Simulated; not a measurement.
## Single-point calculation, with input and output: LuAlCu

The run: single-point calculation of LuAlCu (6 atoms in the cell). Method and program: DFT PBEsol, scalar-relativistic, plane waves, PAW, no spin polarisation.

The structure derives from a Materials Project entry. Figures and captions count atoms from 1; the log counts them from 0 in places.

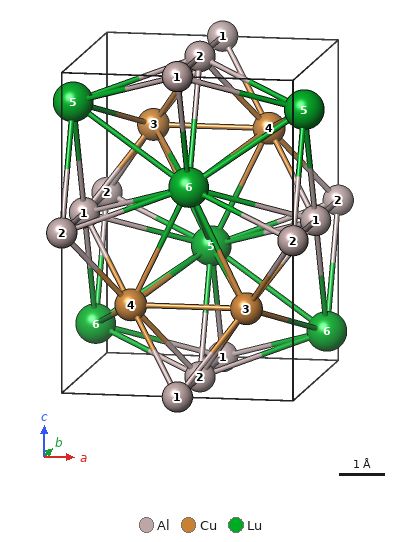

The structure as given in the input (ball-and-stick view of the cell 2 times as large as that of the calculation, set on its symmetry axes, seen slightly off an axis; atoms are numbered from 1 in the order of the input). An atom can appear more than once, as a periodic image. Near neighbours in the periodic cell (some may lie outside the picture): Al has 2 Al at 2.68 Å, 4 Cu at 2.64 Å and 6 Lu at 3.08 to 3.11 Å; Cu has 4 Al at 2.64 Å, 2 Cu at 2.66 Å and 6 Lu at 3.04 to 3.14 Å; Lu has 6 Al at 3.08 to 3.11 Å, 6 Cu at 3.04 to 3.14 Å and 4 Lu at 3.23 to 3.25 Å.

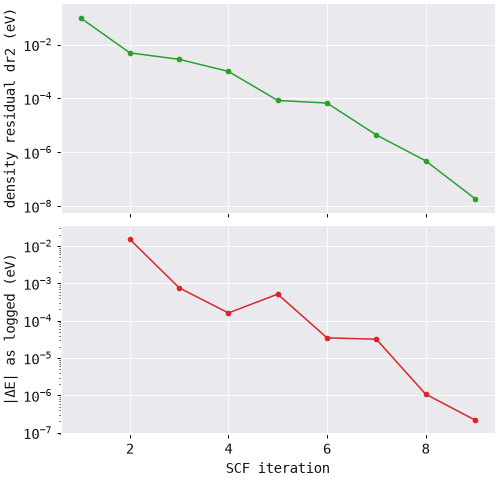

Convergence of the self-consistent field: density residual dr2 and size of the energy change against the SCF iteration. The residual falls at every step.

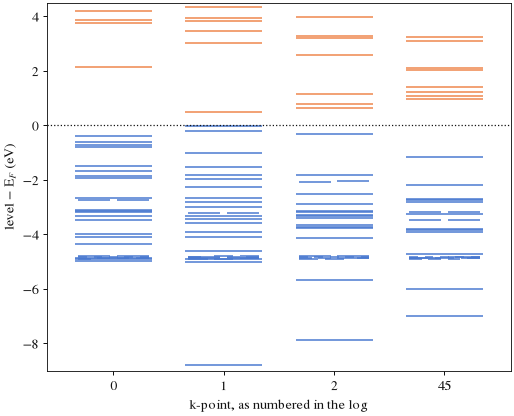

Kohn–Sham levels near the Fermi level (dotted) at the few k-points that the log prints; levels within 0.02 eV of each other stand side by side. The system is metallic on the full mesh.

These pictures come from the run below.

The input:
```yaml
crystal:
  lattice:
    - [-2.66064771, 2.68464062, 3.67517422]
    - [2.66064771, -2.68464062, 3.67517422]
    - [2.66064771, 2.68464062, -3.67517422]
  atoms:
    - { symbol: Al, position: [0.0, 0.5, 0.5] }
    - { symbol: Al, position: [0.5, 0.5, 0.0] }
    - { symbol: Cu, position: [0.5, 0.0, 0.0] }
    - { symbol: Cu, position: [0.5, 0.5, 0.5] }
    - { symbol: Lu, position: [0.12754653, 0.87754653, 0.25] }
    - { symbol: Lu, position: [0.87245347, 0.12245347, 0.75] }
basis:
  ecutwfc: 420
kpoints:
  mp_grid: { grid: [6, 6, 6] }
hamiltonian:
  xc: pbesol
scf:
  occupations: { method: gaussian, width: 0.1 }
output:
  forces: true
  stress: true
  eigenvalues: true
```

Launched with:
```bash
dft run input.yaml --threads 8 --pin off --max-ram 14336MiB --backend cpu --events-out ev --progress --plain --runs-dir out
```

What the program printed:
```
Engine: dft, x86_64-unknown-linux-gnu
Pseudopotentials: kind: paw
Pseudopotential: Al, paw, valence charge 3, recommended cutoff 420 eV (normal), Al.paw
Pseudopotential: Cu, paw, valence charge 19, recommended cutoff 420 eV (normal), Cu.paw
Pseudopotential: Lu, paw, valence charge 25, recommended cutoff 420 eV (normal), Lu.paw
Functional definition: PBEsol
  exchange = pbesol_x
  correlation = pbesol_c
Crystal: 6 atoms, lattice volume = 105.005 Å³
Basis set: ecut = 420 eV, 2057 PW (Γ), exchange–correlation on 72×72×72 points (8 copies of the dense FFT grid, shifted against one another)
Bands: 57, of which v1, the nominal top of the filled ones, is band 47 counted from 1 (46 counted from 0)
Symmetry: 8 space group operations
Space group: Imma (ITA 74), of the structure as read, at distance tolerance 4.7e-5 Å
k-points: 46 of 216
Non-local potential: Al, projectors of the file, l = 0: 2, l = 1: 2, l = 2: 1
Non-local potential: Cu, projectors of the file, l = 0: 3, l = 1: 2, l = 2: 3, l = 3: 1
Non-local potential: Lu, projectors of the file, l = 0: 3, l = 1: 2, l = 2: 2, l = 3: 3
PAW form: soft (Blöchl's): semilocal exchange-correlation on the pseudo side does not see the compensation charge
PAW frozen core: Al, regenerated for the run's functional, and the local potential with it (the file was generated under x = pbe(κ = 0.804, μ = 0.2195149727645171), c = pbe(β = 0.06672455060314922))
PAW frozen core: Cu, regenerated for the run's functional, and the local potential with it (the file was generated under x = pbe(κ = 0.804, μ = 0.2195149727645171), c = pbe(β = 0.06672455060314922))
PAW frozen core: Lu, regenerated for the run's functional, and the local potential with it (the file was generated under x = pbe(κ = 0.804, μ = 0.2195149727645171), c = pbe(β = 0.06672455060314922))
PAW one-centre angular grid: Al, 110 points (default); XC on 64 Gauss nodes
PAW one-centre angular grid: Cu, 590 points (default); XC on 64 Gauss nodes
PAW one-centre angular grid: Lu, 590 points (default); XC on 64 Gauss nodes
Initial density: superposition of atomic densities (neutral atoms: chi_scale 0, normalization atom), corrected by the library's trained network
Initial wavefunctions: pseudopotential atomic-orbital guess
Functional: x = pbesol(κ = 0.804, μ = 0.12345679012345678), c = pbesol(β = 0.046)
SCF iter   1: F=—  HF=-43451.993618 eV  |F-HF|=—  |Δ(HF+E_count)|=         —  Δρ=1.16e-2  dr2=9.84e-2  ethr=1.77e-3  ⟨swp⟩=8.0  Hψ=12345  notcnv=0  defer=10
preconditioner: auto → Kerker (q_TF=auto, 2.678 Å⁻¹)  [metal: Δε(μ)=0.012 eV  Ē_g=10.691 eV  σ=0.100 eV  W_gap=0.07  n_scr=26 (ndim 8)  ℏωp=31.2 eV  f_vac=0.000  D(μ)=4.50/eV (n_scr^D=42)]
SCF iter   2: F=—  HF=-43451.978479 eV  |F-HF|=—  |Δ(HF+E_count)|=   1.51e-2  Δρ=1.89e-3  dr2=4.94e-3  ethr=1.05e-4  ⟨swp⟩=2.2  Hψ=5505  notcnv=0  defer=69
SCF iter   3: F=—  HF=-43451.977717 eV  |F-HF|=—  |Δ(HF+E_count)|=   7.61e-4  Δρ=1.35e-3  dr2=2.84e-3  ethr=5.25e-6  ⟨swp⟩=2.2  Hψ=3849  notcnv=0  defer=69
SCF iter   4: F=—  HF=-43451.977557 eV  |F-HF|=—  |Δ(HF+E_count)|=   1.61e-4  Δρ=9.10e-4  dr2=1.01e-3  ethr=3.02e-6  ⟨swp⟩=2.8  Hψ=5426  notcnv=0  defer=69
SCF iter   5: F=—  HF=-43451.977042 eV  |F-HF|=—  |Δ(HF+E_count)|=   5.14e-4  Δρ=2.29e-4  dr2=8.45e-5  ethr=1.07e-6  ⟨swp⟩=3.1  Hψ=4952  notcnv=0  defer=69
SCF iter   6: F=—  HF=-43451.977077 eV  |F-HF|=—  |Δ(HF+E_count)|=   3.47e-5  Δρ=3.25e-4  dr2=6.76e-5  ethr=8.99e-8  ⟨swp⟩=3.1  Hψ=6002  notcnv=0  defer=69
SCF iter   7: F=—  HF=-43451.977045 eV  |F-HF|=—  |Δ(HF+E_count)|=   3.19e-5  Δρ=7.37e-5  dr2=4.43e-6  ethr=7.19e-8  ⟨swp⟩=2.2  Hψ=4490  notcnv=0  defer=69
SCF iter   8: F=—  HF=-43451.977044 eV  |F-HF|=—  |Δ(HF+E_count)|=   1.08e-6  Δρ=2.54e-5  dr2=4.84e-7  ethr=4.72e-9  ⟨swp⟩=2.5  Hψ=5074  notcnv=0  defer=69
SCF iter   9: F=-43451.977044 eV  HF=-43451.977044 eV  |F-HF|=3.42e-8  |Δ(HF+E_count)|=   2.19e-7  Δρ=6.03e-6  dr2=1.92e-8  ethr=1.06e-10  ⟨swp⟩=13.5  Hψ=18334  notcnv=0
SCF 1 converged in 9 iterations: F = -43451.977044 eV  dr2 = 1.92e-8
  greatest PAW one-centre occupation: 1.000 electrons in one spin orbital (limit 2), on the Cu atom at site 2 (counted from 0), in its partial waves of l = 0
SCF converged after 9 iterations
Free energy (F): -43451.977044 eV
Harris-Foulkes:  -43451.977044 eV  (|F-HF|=3.42e-8)
Internal energy: -43451.954765 eV  (E = F + TS)
E sigma→0 (E₀):  -43451.965904 eV
Entropy (-TS):   -0.022279 eV (-3.713 meV/atom)
Fermi energy:    13.862061 eV
--- Per-component energies (eV) ---
  E_band       = -783.903854
  E_kinetic    = 1487.683673
  E_local      = -23979.047644  (includes V_loc(G=0)·N_el)
  E_nonlocal   = 1958.555129
  E_hartree    = 10376.643783
  E_xc         = -692.427979
  E_vxc        = -807.496757  (∫ρ·V_xc dr)
  E_paw        = -18666.873702  (= ΣΔE_a)
  E_vpaw       = -196.903395  (= ΣTr[D̂ρ^β])
  E_aug_tail   = 0.000584  (compensation charges beyond the density's cutoff)
  E_ewald      = -13939.323625
  E_core_change = 2.835018  (= ΣΔE_core)
  E_smearing   = -0.022279  (= −TS)
  E_closure    = 0.000000  (closes the sum)
  Σ components = -43451.977044   (vs F -43451.977044, Δ=0.00e0)
--- Forces (eV/Å), atoms counted from 1 ---
  atom   1  Al     0.00000000    -0.00000000     0.00000000
  atom   2  Al     0.00000000     0.00000000     0.00000000
  atom   3  Cu     0.00000000     0.00000000    -0.00000000
  atom   4  Cu     0.00000000     0.00000000     0.00000000
  atom   5  Lu     0.00000000     0.00000000    -0.00086684
  atom   6  Lu     0.00000000     0.00000000     0.00086684
  max |Σ_I F_I| component: 2.52e-29 eV/Å
--- Stress (GPa, compression-positive) ---
       -3.135015       0.000000       0.000000
        0.000000      -1.945044       0.000000
        0.000000       0.000000      -2.588915
  P = ⅓ Tr σ = -2.5563 GPa (-25.563 kbar)
--- Band table (eV; the first three rows and the last of 46) ---
  k-point 0: bands = ["-98.8711", "-98.8686", "-56.4353", "-56.4268", "-56.3791", "-56.3762", "-56.3376", "-56.3086", "-42.1905", "-42.1442", "-13.0235", "-13.0062", "-13.0054", "-12.7856", "-12.7710", "-12.7330", "4.7455", "8.9004", "8.9464", "8.9730", "8.9815", "8.9879", "8.9894", "8.9967", "9.0288", "9.0383", "9.0434", "9.0474", "9.0483", "9.0535", "9.0668", "9.5078", "9.7777", "9.8906", "10.3819", "10.5401", "10.6876", "10.7195", "10.7578", "11.1197", "11.1280", "11.1897", "11.9355", "12.0022", "12.1715", "12.3718", "13.0798", "13.1408", "13.2639", "13.4892", "15.9887", "17.6016", "17.7247", "18.0696", "18.5215", "18.9119", "19.7611"]
  k-point 1: bands = ["-98.8709", "-98.8688", "-56.4346", "-56.4273", "-56.3789", "-56.3764", "-56.3358", "-56.3106", "-42.1874", "-42.1473", "-13.0330", "-13.0236", "-12.9958", "-12.7905", "-12.7536", "-12.7312", "5.0739", "8.8359", "8.9500", "8.9722", "8.9775", "8.9876", "9.0001", "9.0022", "9.0280", "9.0287", "9.0341", "9.0384", "9.0498", "9.0571", "9.0622", "9.2514", "9.7748", "9.9441", "10.2958", "10.4403", "10.5380", "10.6375", "10.6571", "10.8838", "11.0373", "11.2157", "11.6048", "11.9124", "12.0270", "12.3199", "12.8651", "13.6427", "13.8506", "14.3619", "16.8676", "17.3202", "17.6808", "17.7879", "18.2146", "18.9779", "19.3567"]
  k-point 2: bands = ["-98.8705", "-98.8692", "-56.4329", "-56.4287", "-56.3784", "-56.3769", "-56.3307", "-56.3161", "-42.1789", "-42.1558", "-13.0586", "-13.0540", "-12.9533", "-12.8312", "-12.7228", "-12.7140", "5.9707", "8.1967", "8.9637", "8.9715", "8.9793", "8.9936", "8.9954", "9.0013", "9.0105", "9.0239", "9.0269", "9.0328", "9.0364", "9.0423", "9.0523", "9.0570", "9.7130", "10.0918", "10.1297", "10.2222", "10.4681", "10.5359", "10.5645", "10.6741", "10.7177", "10.9725", "11.3458", "11.7999", "11.8168", "12.0560", "13.5420", "14.4971", "14.6293", "14.9989", "16.4456", "17.0830", "17.1544", "17.8562", "18.4563", "19.1780", "19.2979"]
  k-point 45: bands = ["-98.8711", "-98.8686", "-56.4353", "-56.4268", "-56.3791", "-56.3762", "-56.3377", "-56.3086", "-42.1683", "-42.1664", "-13.0846", "-13.0609", "-12.8963", "-12.8922", "-12.7255", "-12.6782", "6.8534", "7.8451", "8.9618", "8.9748", "8.9753", "8.9785", "8.9861", "8.9940", "8.9960", "9.0099", "9.0284", "9.0363", "9.0374", "9.0385", "9.0442", "9.0493", "9.1546", "9.9442", "10.0297", "10.0614", "10.3819", "10.3973", "10.5958", "10.6891", "10.6940", "11.0544", "11.1105", "11.1727", "11.6934", "12.7113", "14.8344", "14.9259", "15.0722", "15.2864", "15.8998", "15.9538", "16.9451", "17.0878", "18.7957", "18.9642", "20.4196"]
```

Results in brief:

| quantity | value |
| --- | --- |
| outcome | converged |
| space group (tolerance 0.01 Å) | Imma (74) |
| electrons treated | 94 |
| free energy | −43451.9770 eV |
| Fermi energy | 13.862 eV |
| gap on the k-point mesh | none (metallic) |
| pressure | −2.56 GPa |
| largest force (length of the vector) | 0.001 eV/Å |
| hardware | 8 threads of Intel Xeon (Sapphire Rapids), 32 GiB of memory available, shared host |
| wall time | 2.4 s (CPU time 16 s) |
| peak memory | 0.77 GiB |
